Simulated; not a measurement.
# Sharvin conductance of Co (P6_3/mmc), part 2 of 5

Wanted: the ballistic conductance of Co (P6_3/mmc) along low-index directions, as a figure of merit for narrow wires.

unnamed code; plane-wave DFT, PBE, PAW files, collinear spin; ballistic transport by layer matching (Landauer), zero bias.

So far, lead conductance per cell (G₀): step 3 (current along the normal of (001)) 0.939.

### Step 4. Current along the normal of (100)

System of this step: Co. Symmetry: P6_3/mmc, No. 194, hexagonal system. Conventional cell: a = 2.505 Å, b = 2.505 Å, c = 4.089 Å, α = 90.00°, β = 90.00°, γ = 120.00°. Nearest to Co lie 12 Co at 2.50 to 2.51 Å. built on the (1 0 0) plane.

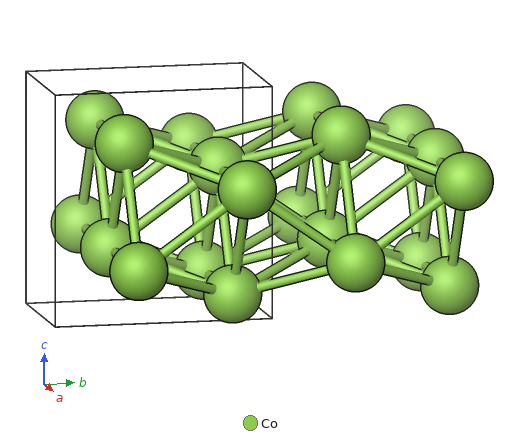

The cell of this step (cobalt green). 2×2×1 cells are drawn. Some periodic images of atoms are drawn too.

input.yaml

```yaml
crystal:
  lattice:
    - [2.5054, 0.0, 0.0]
    - [0.0, 4.0893, 0.0]
    - [0.0, 0.0, 4.3394800933]
  atoms:
    - { symbol: Co, position: [0.5, 0.75, 0.1666666667], spin: 2.0 }
    - { symbol: Co, position: [0.0, 0.25, 0.3333333333], spin: 2.0 }
    - { symbol: Co, position: [0.0, 0.75, 0.6666666667], spin: 2.0 }
    - { symbol: Co, position: [0.5, 0.25, 0.8333333333], spin: 2.0 }
magnetization:
  spin_polarized: true
hamiltonian:
  xc: pbe
scf:
  occupations: { method: fermi_dirac, width: 0.1 }
kpoints:
  mp_grid: { grid: [16, 10, 9] }
output:
  transmission:
    leads: [[0, 0]]
    kmesh: [32, 20]
    e_range: [-0.27, 0.27]
    de: 0.036
```

Command:

```bash
$ dft run input.yaml --threads 4 --pin off --max-ram 15360MiB --backend cpu --events-out ev --progress --plain --runs-dir out
```

Numbers of over 12 decimals in the logs are rounded to 6 here.

Output:

```text
[...]
Crystal: 4 atoms, lattice volume = 44.459 Å³
Basis set: ecut = 420 eV, 855 PW (Γ)
Bands: 46, of which v1, the nominal top of the filled ones, is band 34 counted from 1 (33 counted from 0)
Symmetry: 16 space group operations
[...]
k-points: 270 of 1440
[...]
Starting moments: Σ|m| = 8 μB on 4 of 4 sites
[...]
SCF iter   1: F=—  HF=-20503.441377 eV  |F-HF|=—  |Δ(HF+E_count)|=         —  Δρ=7.72e-2 (↑5.46e-2 ↓7.72e-2)  dr2=4.34e0  dr2_m=1.12e-1  M=6.964 μB ∫|m|=7.270 μB  β_m=0.30  ethr=3.10e-3  ⟨swp⟩=5.6  Hψ=79689  notcnv=0  defer=465
[...]
spin=Collinear: Kerker preconditioning applied to the charge; magnetization (m = ρ↑ − ρ↓) channel mixes plain (no charge-response kernel on spin).
SCF iter   2: F=—  HF=-20502.120733 eV  |F-HF|=—  |Δ(HF+E_count)|=    1.32e0  Δρ=2.93e-2 (↑1.12e-2 ↓2.93e-2)  dr2=2.89e-1  dr2_m=1.16e-1  M=7.002 μB ∫|m|=7.399 μB  β_m=0.35  ethr=3.10e-3  ⟨swp⟩=2.3  Hψ=41368  notcnv=0  defer=1188
[...]
SCF iter  10: F=-20504.650495 eV  HF=-20504.650495 eV  |F-HF|=1.99e-8  |Δ(HF+E_count)|=   1.92e-8  Δρ=5.67e-6 (↑5.14e-6 ↓5.67e-6)  dr2=3.13e-8  dr2_m=8.13e-11  M=6.501 μB ∫|m|=7.179 μB  ethr=1.47e-10  ⟨swp⟩=5.7  Hψ=78175  notcnv=0
SCF 1 converged in 10 iterations: F = -20504.650495 eV  dr2 = 3.13e-8
[...]
transmission: 228 of 2244 steps passed
transmission: 450 of 2244 steps passed
[...]
transmission: 2244 of 2244 steps passed
SCF converged after 10 iterations
Magnetization: 6.5006 μB (37.2503 up, 30.7497 down)
Absolute magnetization: 7.1813 μB (∫|ρ↑−ρ↓|, with the PAW one-centre terms)
[...]
Per-site moments (μB) at R_I (Å): [(1.702743, 1.033141), (1.702743, 1.033141), (1.702743, 1.033141), (1.702743, 1.033141)]
Free energy (F): -20504.650495 eV
[...]
Internal energy: -20504.524472 eV  (E = F + TS)
E sigma→0 (E₀):  -20504.587483 eV
Entropy (-TS):   -0.126024 eV (-31.506 meV/atom)
Fermi energy:    18.172839 eV
[...]
--- Band table (eV; the first three rows and the last of 540) ---
  k-point 0 ↑: bands = [... 30 lower, 16.2527, 16.2531, 17.2907, 17.2911, 17.4562, 17.4930, 17.5942, 17.8976, ... 8 higher]
  k-point 1 ↑: bands = [... 30 lower, 16.1977, 16.2214, 16.7843, 17.3038, 17.3972, 17.4906, 17.5286, 18.5316, ... 8 higher]
  k-point 2 ↑: bands = [... 30 lower, 16.0628, 16.1361, 16.3485, 17.2264, 17.3369, 17.3486, 17.4828, 17.8000, ... 8 higher]
  k-point 269 ↓: bands = [... 30 lower, 18.4089, 18.4089, 19.4319, 19.4319, 19.4319, 19.4319, 20.3552, 20.3552, ... 8 higher]
--- Transmission ---
  basis      : 93 plane waves across, 6 finite elements along
  points     : 187, standing for a mesh of 32 x 20
[...]
crystal 0  : Co4, at the sites [0, 0], period 4.3395 Å: whole cells are its period
[...]
filled         : 5.6 meV over the level at which it is neutral
    channels       : 1.231250e0 up, 1.514062e0 down
[...]
slowest decay  : 0.0371 /Å at (0.3750, 0.1000)
```

The job ended after 2.9 min (4 threads of Intel Xeon 6975P-C (Granite Rapids), shared host; peak memory 1.1 GiB).

This step gave:

```
free energy                                : -20504.6505 eV
energy at zero smearing                    : -20504.5875 eV
magnetization                              : 6.501 μB
absolute magnetization                     : 7.181 μB
site moments                               : 1.703, 1.703, 1.703, 1.703 μB
cell area                                  : 10.25 Å²
ballistic conductance of the lead          : 1.05e15 S/m²
estimated errors of the lead's conductance : 0, 3.7, 0.1 % (band edges, k-mesh, distance from neutral)
lead conductance per cell                  : 1.384 G₀
```

Per spin. The open channels, zone mean by energy, zero at the Fermi level:

```csv
energy (eV),lead up,lead down
-0.270,1.11,1.53
-0.234,1.11,1.52
-0.198,1.13,1.58
-0.162,1.14,1.60
-0.126,1.16,1.52
-0.090,1.17,1.48
-0.054,1.18,1.59
-0.018,1.21,1.56
0.018,1.23,1.51
0.054,1.26,1.61
0.090,1.25,1.64
0.126,1.26,1.57
0.162,1.27,1.56
0.198,1.29,1.58
0.234,1.30,1.65
0.270,1.30,1.67
```

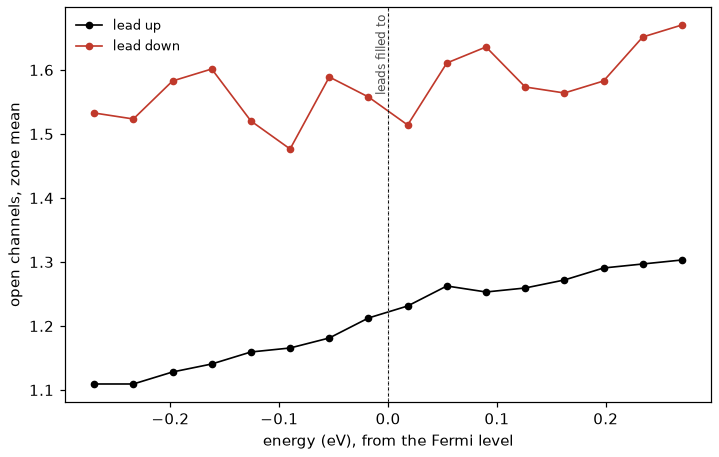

Open channels, zone mean, plotted against energy.

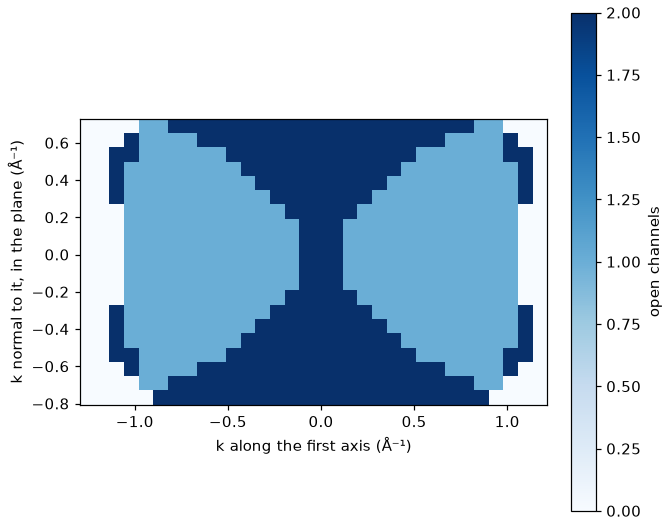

Open channels over k1 and k2. At -0.0180 eV from the Fermi level (the log's summary may quote the solved energy on the other side of it), spin up.

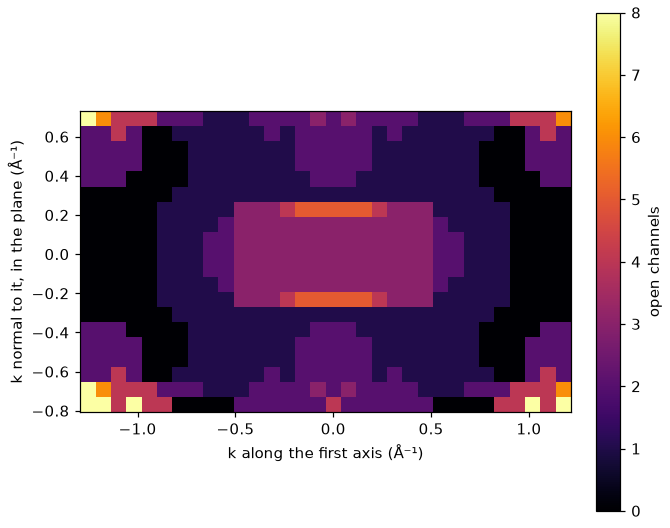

Open channels over k1 and k2. At -0.0180 eV from the Fermi level (the log's summary may quote the solved energy on the other side of it), spin down.

Spin up, k parallel (0, 0); listed up to 1.5 Å⁻¹. Im kz of the slowest decaying states against energy, zero at the Fermi level:

```csv
energy (eV),decay 1 (Å⁻¹),decay 2 (Å⁻¹),decay 3 (Å⁻¹),decay 4 (Å⁻¹)
-0.270,0.329,0.426,0.707,0.828
-0.234,0.346,0.441,0.717,0.829
-0.198,0.362,0.456,0.727,0.829
-0.162,0.377,0.470,0.738,0.828
-0.126,0.391,0.484,0.750,0.826
-0.090,0.405,0.497,0.764,0.822
-0.054,0.417,0.509,0.783,0.813
-0.018,0.430,0.521,0.803,0.959
0.018,0.441,0.533,0.808,0.963
0.054,0.452,0.544,0.812,0.967
0.090,0.463,0.555,0.817,0.971
0.126,0.473,0.566,0.821,0.975
0.162,0.483,0.576,0.826,0.979
0.198,0.493,0.586,0.830,0.983
0.234,0.502,0.595,0.834,0.987
0.270,0.511,0.605,0.839,0.991
```

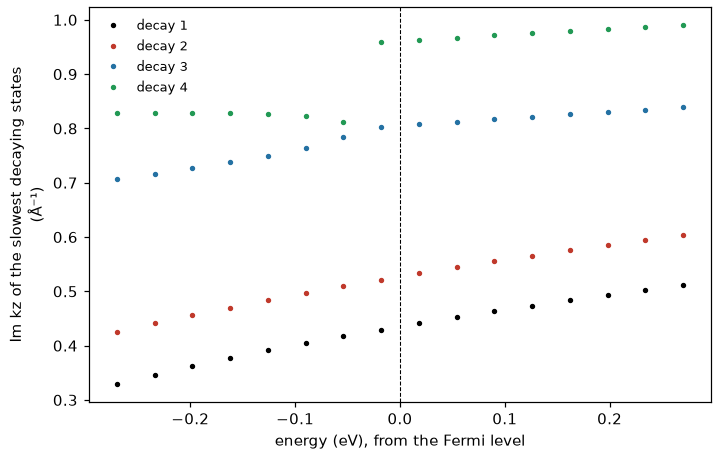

Im kz of the slowest decaying states against energy.

Spin down, k parallel (0, 0); listed up to 1.5 Å⁻¹. The Im kz of the slowest decaying states by energy, zero at the Fermi level:

```csv
energy (eV),decay 1 (Å⁻¹),decay 2 (Å⁻¹),decay 3 (Å⁻¹),decay 4 (Å⁻¹)
-0.270,0.0721,0.418,0.434,0.575
-0.234,0.0858,0.429,0.456,0.582
-0.198,0.0981,0.439,0.477,0.589
-0.162,0.111,0.449,0.497,0.595
-0.126,0.132,0.459,0.516,0.601
-0.090,0.0741,0.106,0.184,0.468
-0.054,0.102,0.186,0.248,0.477
-0.018,0.113,0.238,0.301,0.486
0.018,0.119,0.278,0.346,0.494
0.054,0.124,0.311,0.386,0.503
0.090,0.128,0.340,0.420,0.511
0.126,0.131,0.364,0.452,0.519
0.162,0.133,0.386,0.481,0.526
0.198,0.135,0.405,0.507,0.534
0.234,0.136,0.422,0.532,0.541
0.270,0.137,0.436,0.548,0.555
```

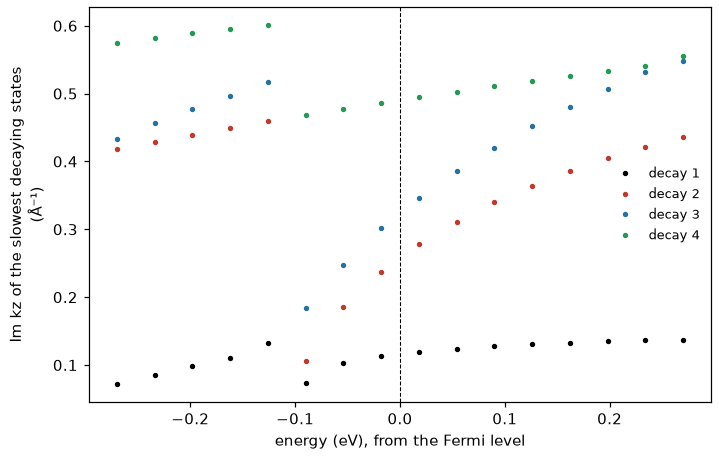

Im kz of the slowest decaying states, plotted against energy.

The ballistic conductance of the lead is 1.0e15 S/m², 22 % under the 1.3e15 S/m² of the last finished run.

(Continued in part 3 of 5.)

[Logs are printed without paths, hosts, clocks, repeated set-up lines and the standing remarks that a program may print on its own settings, such as how far it seeks lower states.]

[Hosts, paths, dates, database ids (printed as entryN), source tags and the programs' standing remarks are cut or masked in the printed files.]
